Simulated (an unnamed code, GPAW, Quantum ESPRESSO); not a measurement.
# Simulated XPS, UPS and emission spectra of NaScSe2, part 7 of 9

Wanted: projected DOS of NaScSe2, weighted into photoemission and X-ray emission spectra, at several levels of theory.

unnamed code, Quantum ESPRESSO 7.5 and GPAW 26.7.0; DFT, PBE, plane-wave PAW, default files, scalar-relativistic (the session's first sound run).

So far. Step 6 (Quantum ESPRESSO: self-consistent run): At this level the gap is 1.26 eV on the k-mesh of the self-consistent run, which can miss the band edges. Step 9 (Quantum ESPRESSO: bands): On this path the gap is indirect, 1.26 eV, with the valence top at Γ and the conduction bottom at F. The least direct gap is 1.93 eV.

## 10. The same cell in GPAW

This step: DFT, PBE, PAW datasets of GPAW, plane waves, scalar-relativistic (GPAW 26.7.0).

GPAW, with its own PAW datasets and plane waves, is a further check on the main run's cell.

Input file run.py:

```python
import json
import numpy as np
from ase import Atoms
from ase.parallel import paropen
from gpaw import GPAW, PW, FermiDirac, Mixer, MixerDif, setup_paths

atoms = Atoms(['Se', 'Se', 'Sc', 'Na'],
              cell=[[1.95955, 1.131347, 6.90267], [-1.95955, 1.131347, 6.90267], [0.0, -2.262693, 6.90267]],
              scaled_positions=[[0.76042, 0.76042, 0.76042], [0.23958, 0.23958, 0.23958], [0.5, 0.5, 0.5], [0.0, 0.0, 0.0]],
              pbc=(True, True, True))
params = dict(mode=PW(420),
              xc='PBE',
              kpts={'size': (8, 8, 8), 'gamma': True},
              occupations=FermiDirac(0.02),
              nbands=-12,
              maxiter=200,
              txt='gs.txt')
atoms.calc = calc = GPAW(**params)
atoms.get_potential_energy()
ef = calc.get_fermi_level()
nk, ns = len(calc.get_ibz_k_points()), calc.get_number_of_spins()
out = dict(free=atoms.get_potential_energy(force_consistent=True), ef=ef, nel=calc.get_number_of_electrons(), cell=atoms.cell[:], frac=atoms.get_scaled_positions(wrap=False),
           eig=[[calc.get_eigenvalues(k, s) for k in range(nk)] for s in range(ns)], forces=atoms.get_forces(apply_constraint=False))
dense = calc.fixed_density(kpts={'size': (12, 12, 12), 'gamma': True}, txt='dos.txt')
out['eig_dense'] = [[dense.get_eigenvalues(k, s) for k in range(len(dense.get_ibz_k_points()))] for s in range(ns)]
dos = dense.dos(shift_fermi_level=False)
e = ef + np.arange(-28, 12, 0.05)
out['e'], out['dos'] = e - ef, dos.raw_dos(e, width=0.1)
kpts = [[0.0, 0.0, 0.0], [0.041667, 0.041667, 0.041667], [0.083333, 0.083333, 0.083333], [0.125, 0.125, 0.125], ..., [0.0, 0.0, 0.0]]  # list cut here
bands = calc.fixed_density(kpts=kpts, symmetry='off', txt='bands.txt', convergence={'bands': -3})
out['band_e'] = [[bands.get_eigenvalues(k, s) for k in range(len(kpts))] for s in range(ns)]
with paropen('out.json', 'w') as f:
    json.dump(out, f, default=lambda a: a.tolist())
```

Run with:

```sh
> OMP_NUM_THREADS=1 mpirun -n 2 gpaw python run.py > run.log
```

What it wrote:

```text
__  _  _
 | _ |_)|_||  |
 |__||  | ||/\| - 26.7.0

units:  Angstrom and eV
cores:  2
OpenMP: True

Versions:

Paths:

Git-hashes:

OMP_NUM_THREADS: 1

Environment variables:
  GPAW_CPUPY:          False
  GPAW_DEBUG:          False
  GPAW_MPI_BACKEND:    cgpaw
  GPAW_MPI_OPTIONS:    None
  GPAW_NO_C_EXTENSION: False
  GPAW_NO_GPU_MPI:     False
  GPAW_TRACE:          False
  GPAW_USE_GPUS:       False

Input parameters:
  mode=PW(ecut=420.0),
  kpts=MonkhorstPack(size=(8, 8, 8), gamma=True),
  maxiter=200,
  nbands=-12,
  occupations=Occupations(name='fermi-dirac', width=0.02, fixmagmom=False),
  xc=XC(name='PBE')

Diagonalizing LCAO Hamiltonian
Converting LCAO to pw mode

       Se

       Sc

       Se

       Na

Atoms  # Å, Bohr magnetons
|   | symbol |         x |        y |         z |    initial magnetic moments |
|---|--------|-----------|----------|-----------|-----------------------------|
| 0 |     Se | -0.000000 | 0.000001 | 15.746785 | ( 0.0000,  0.0000,  0.0000) |
| 1 |     Se | -0.000000 | 0.000000 |  4.961225 | ( 0.0000,  0.0000,  0.0000) |
| 2 |     Sc |  0.000000 | 0.000001 | 10.354005 | ( 0.0000,  0.0000,  0.0000) |
| 3 |     Na |  0.000000 | 0.000000 |  0.000000 | ( 0.0000,  0.0000,  0.0000) |

Unit cell  # Å
| periodic |         x |         y |        z |  lengths |    angles |
|----------|-----------|-----------|----------|----------|-----------|
|      yes |  1.959550 |  1.131347 | 6.902670 | 7.264065 | 31.299904 |
|      yes | -1.959550 |  1.131347 | 6.902670 | 7.264065 | 31.299904 |
|      yes |  0.000000 | -2.262693 | 6.902670 | 7.264064 | 31.299905 |

Number of symmetries: 4
Symmetry operations  # r_c * U_cc + t_c -> r_c
|   | kind |            matrix            |
|---|------|------------------------------|
| 0 |  E   |  1, 0, 0,  0, 1, 0,  0, 0, 1 |
| 1 |  σ   |  0, 1, 0,  1, 0, 0,  0, 0, 1 |
| 2 |  C2  |  0,-1, 0, -1, 0, 0,  0, 0,-1 |
| 3 |  i   | -1, 0, 0,  0,-1, 0,  0, 0,-1 |

BZ-sampling:
  Number of BZ points: 512
  Number of IBZ points: 150

  Monkhorst-Pack size: [8, 8, 8]
  Monkhorst-Pack shift: [0.0625, 0.0625, 0.0625]

K-points  # in reciprocal-cell coordinates
|     |                                coordinates |     weight |
|-----|--------------------------------------------|------------|
|   0 | (  0.00000000,   0.00000000,   0.00000000) | 0.00195312 |
|   1 | (  0.00000000,   0.00000000,   0.12500000) | 0.00390625 |
|   2 | (  0.00000000,   0.00000000,   0.25000000) | 0.00390625 |
|   3 | (  0.00000000,   0.00000000,   0.37500000) | 0.00390625 |
|   4 | (  0.00000000,   0.00000000,   0.50000000) | 0.00195312 |
|   5 | (  0.12500000,  -0.12500000,   0.00000000) | 0.00390625 |
|   6 | (  0.12500000,  -0.12500000,   0.12500000) | 0.00781250 |
|   7 | (  0.12500000,  -0.12500000,   0.25000000) | 0.00781250 |
|   8 | (  0.12500000,  -0.12500000,   0.37500000) | 0.00781250 |
|   9 | (  0.12500000,  -0.12500000,   0.50000000) | 0.00390625 |
| ... |                                            |            |
| 149 | (  0.50000000,   0.50000000,   0.50000000) | 0.00195312 |

Plane wave coefficients: 1848
Cutoff: 420.0 eV

Spin-components: 1 (collinear spins)
Bands:           27
Projectors:      21
Spin-degeneracy: 2
Datatype:        complex128

  Storage: CPU
  Wave functions: 116_575_200 bytes (58_287_600 per core)
  Projectors: 125_210_400 bytes (62_605_200 per core)

Parallelization:
  kpt:    2
  domain: 1
  band:   1

Density:
  Valence electrons: 30.0
  Components: 1
  Grid points: [35 35 35]
  Charge: 0.0  # |e|

Potential:
  Grid points: [35 35 35]

species:
  Se:
    name:    Selenium
    Z:       34.0
    valence: 6
    core:    28
    charge:  0.0  # [|e|]
    file:    Se.PBE.gz
    compensation charges:
      type: gauss
      rc: 0.27  # [Å]
      lmax: 2
    cutoffs:
      filter: 1.77  # [Å]
      core: 2.67  # [Å]
    projectors
    | kind |    occ | energy [eV] | rcut [Å] |
    |------|--------|-------------|----------|
    |   4s |  2.000 |     -17.277 |    0.847 |
    |   4p |  4.000 |      -6.512 |    1.005 |
    |    s |        |       9.935 |    0.847 |
    |    p |        |      20.699 |    1.005 |
    |    d |        |       0.000 |    0.847 |

    Using partial waves for Se as LCAO basis

  Sc:
    name:    Scandium
    Z:       21.0
    valence: 11
    core:    10
    charge:  0.0  # [|e|]
    file:    Sc.PBE.gz
    compensation charges:
      type: gauss
      rc: 0.39  # [Å]
      lmax: 2
    cutoffs:
      filter: 2.14  # [Å]
      core: 1.08  # [Å]
    projectors
    | kind |    occ | energy [eV] | rcut [Å] |
    |------|--------|-------------|----------|
    |   3s |  2.000 |     -55.031 |    1.228 |
    |   4s |  2.000 |      -4.183 |    1.228 |
    |   3p |  6.000 |     -33.625 |    1.281 |
    |   4p |  0.000 |      -1.467 |    1.281 |
    |   3d |  1.000 |      -3.233 |    1.196 |
    |    d |        |      23.979 |    1.196 |

    Using partial waves for Sc as LCAO basis

  Na:
    name:    Sodium
    Z:       11.0
    valence: 7
    core:    4
    charge:  0.0  # [|e|]
    file:    Na.PBE.gz
    compensation charges:
      type: gauss
      rc: 0.37  # [Å]
      lmax: 2
    cutoffs:
      filter: 2.17  # [Å]
      core: 2.59  # [Å]
    projectors
    | kind |    occ | energy [eV] | rcut [Å] |
    |------|--------|-------------|----------|
    |   3s |  1.000 |      -2.744 |    1.201 |
    |   2p |  6.000 |     -28.672 |    1.217 |
    |   3p |  0.000 |      -0.743 |    1.217 |
    |    s |        |      24.468 |    1.201 |
    |    d |        |       0.000 |    1.238 |

    Using partial waves for Na as LCAO basis

Reference energy: -157414.557879  # eV

eigensolver:
  PPCG
  Converge bands: occupied
  niter=2

density mixing:
  MSR1-Mixer
  Pratt-step length: 0.05
  Maximum mixing coefficient: 0.75
  Old densities: 10
  SVD Regularization: 0.005
  Good broyden scale: 1.0
  Trust region scale: 1.0
  Backstep threshold: 4.0
  History deletion threshold: 6.0
  Fourier metric: weight=20.0, sigma=0.015

occupation numbers:
  Fermi-Dirac:
    width: 0.0200  # eV

poisson solver:
  ecut: 3360.0  # eV

xc functional:
  name: PBE with 2 nearest neighbor stencil

convergence criteria:
- Maximum [total energy] change in last 3 cyles: 0.0005 eV / valence electron
- Maximum integral of absolute [dens]ity change: 0.0001 electrons / valence electron
- Maximum integral of absolute [eigenst]ate change: 4e-08 eV^2 / valence electron
maximum number of iterations: 200

SCF iterations
|iter     |      energy | eigst |  dens |
|---------|-------------|-------|-------|
|iter:   1|  -19.750220 | -0.20 |       |
|iter:   2|  -19.630419 | -1.93 | -1.15 |
|iter:   3|  -19.308146 | -1.38 | -1.20 |
|iter:   4|  -19.319502 | -2.26 | -1.69 |
|iter:   5|  -19.327468 | -3.30 | -2.02 |
|iter:   6|  -19.324225c| -3.66 | -2.36 |
|iter:   7|  -19.324274c| -4.95 | -3.10 |
|iter:   8|  -19.324280c| -5.72 | -3.60 |
|iter:   9|  -19.324280c| -7.46c| -4.34c|

Converged in 9 steps
Energy contributions relative to reference atoms: (reference = -157414.557879)

Energy contributions:
  Kinetic:          24.643589
  Coulomb:         -25.129798
  Zero:             -0.026301
  External:          0.000000
  Xc:              -18.811770
  Entropy:          -0.000000
  Spinorbit:         0.000000
  ----------------------------
  Free energy:     -19.324280
  Extrapolated:    -19.324280

dipole moment: (-0.000000, -0.000001, -19.324005)  # |e|*Ang

Fermi level: 5.062
Eigenvalues  # (at kpt = [0.000, 0.000, 0.000])
| band index |      eig [eV] | occ [0-2] |
|------------|---------------|-----------|
|          0 |       -45.316 |     2.000 |
|        ... |               |           |
|          7 |        -8.349 |     2.000 |
|          8 |        -7.481 |     2.000 |
|          9 |         0.198 |     2.000 |
|         10 |         2.511 |     2.000 |
|         11 |         2.511 |     2.000 |
|         12 |         3.807 |     2.000 |
|         13 |         4.246 |     2.000 |
|         14 |         4.246 |     2.000 |
|         15 |         6.185 |     0.000 |
|         16 |         6.185 |     0.000 |
|         17 |         6.406 |     0.000 |
|         18 |         7.714 |     0.000 |
|         19 |         8.208 |     0.000 |
|         20 |         8.208 |     0.000 |
|         21 |         9.056 |     0.000 |
|         22 |        12.401 |     0.000 |
|        ... |               |           |
|         26 |        15.643 |     0.000 |

Gap: 1.274 eV
Transition (v -> c):
  (s=0, k=0, n=14, [0.00, 0.00, 0.00]) -> (s=0, k=120, n=15, [0.50, 0.00, 0.50])
Direct/indirect transitions are different
Direct gap: 1.939 eV
Transition at: (s=0, k=0, n=14, [0.00, 0.00, 0.00])

Forces  # eV/Ang
|       x |        y |        z |
|---------|----------|----------|
| 0.00000 |  0.00001 | -0.05145 |  # Se   0
| 0.00000 | -0.00001 |  0.05145 |  # Se   1
| 0.00000 |  0.00000 |  0.00000 |  # Sc   2
| 0.00000 |  0.00000 |  0.00000 |  # Na   3

  Init:     6.699  # ╸
  Forces:   0.498  #

Max RSS: 783.938  # MiB
```

Numbers from this step:

| Quantity | Value |
| --- | --- |
| free energy | -19.32 eV |
| Fermi energy | 5.062 eV |
| gap on the path | 1.274 eV |
| least direct gap on the path | 1.939 eV |
| gap from the DOS mesh | 1.274 eV |

The electronic bands at the labelled points (eV, zero at the valence-band maximum; v1 is the highest filled band, c1 the lowest empty one):

| point | v4 | v3 | v2 | v1 | c1 | c2 | c3 | c4 |
| --- | --- | --- | --- | --- | --- | --- | --- | --- |
| Γ | -1.74 | -0.44 | 0.00 | 0.00 | 1.94 | 1.94 | 2.16 | 3.47 |
| T | -1.70 | -1.70 | -0.10 | -0.10 | 1.95 | 1.95 | 2.32 | 4.06 |
| H2 | -2.87 | -2.19 | -1.70 | -1.57 | 2.24 | 2.61 | 2.77 | 3.60 |
| jump to H0 | -2.87 | -2.19 | -1.70 | -1.57 | 2.24 | 2.61 | 2.77 | 3.60 |
| L | -2.22 | -1.79 | -1.72 | -1.17 | 1.55 | 2.78 | 2.91 | 3.96 |
| Γ | -1.74 | -0.44 | 0.00 | 0.00 | 1.94 | 1.94 | 2.16 | 3.47 |
| S0 | -3.04 | -2.17 | -1.72 | -1.60 | 2.25 | 2.66 | 2.73 | 3.56 |
| jump to S2 | -3.04 | -2.17 | -1.72 | -1.60 | 2.25 | 2.66 | 2.73 | 3.56 |
| F | -1.67 | -1.65 | -1.48 | -1.27 | 1.27 | 2.78 | 2.91 | 4.14 |
| Γ | -1.74 | -0.44 | 0.00 | 0.00 | 1.94 | 1.94 | 2.16 | 3.47 |

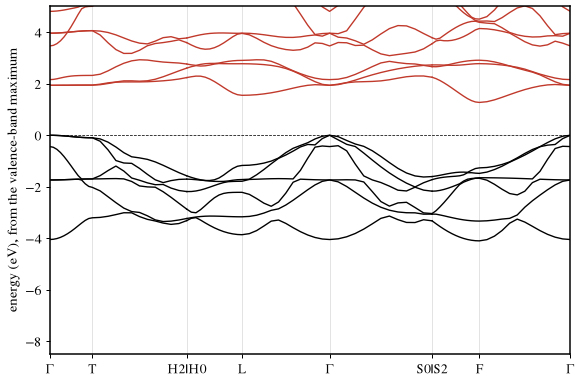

Electronic bands along the path; lines of filled and empty bands in two colours.

The DOS has structure finer than the step of the table below, so its rows give means over 2 eV, whole bins alone (the curve runs from -24.0 to 7.22 eV). Peaks (eV: height): -23.2: 31.3, -11.7: 11.7, -3.2: 6.56, -1.7: 9.41, 2.8: 8.79, 3.9: 5.30.

The DOS by E, zero at the valence-band maximum; means over each step:

| E (eV) | DOS (states/eV/cell) |
| --- | --- |
| -22 | 0.0403 |
| -20 | 0 |
| -18 | 0 |
| -16 | 0 |
| -14 | 0 |
| -12 | 2.00 |
| -10 | 0 |
| -8 | 0 |
| -6 | 0 |
| -4 | 1.61 |
| -2 | 3.73 |
| 0 | 0.666 |
| 2 | 2.95 |
| 4 | 2.25 |
| 6 | 2.12 |

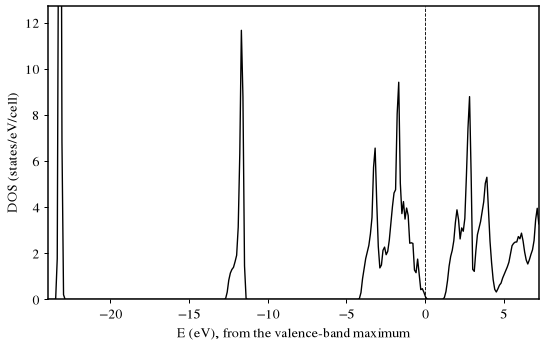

DOS against E. The peaks of deep states run off the scale.

(Continued in part 8 of 9.)

[Logs are printed without paths, hosts, clocks, repeated set-up lines and the standing remarks that a program may print on its own settings, such as how far it seeks lower states.]

[Hosts, paths, dates, database ids (printed as entryN), source tags and the programs' standing remarks are cut or masked in the printed files.]

[Maps of the electrostatic potential energy from the unnamed code leave out the sawtooth potential of an applied field or a dipole correction, so their vacuum need not be flat; work functions include it.]

[Peak lists hold at most the 14 tallest peaks of each spectrum; further lines can be left out.]
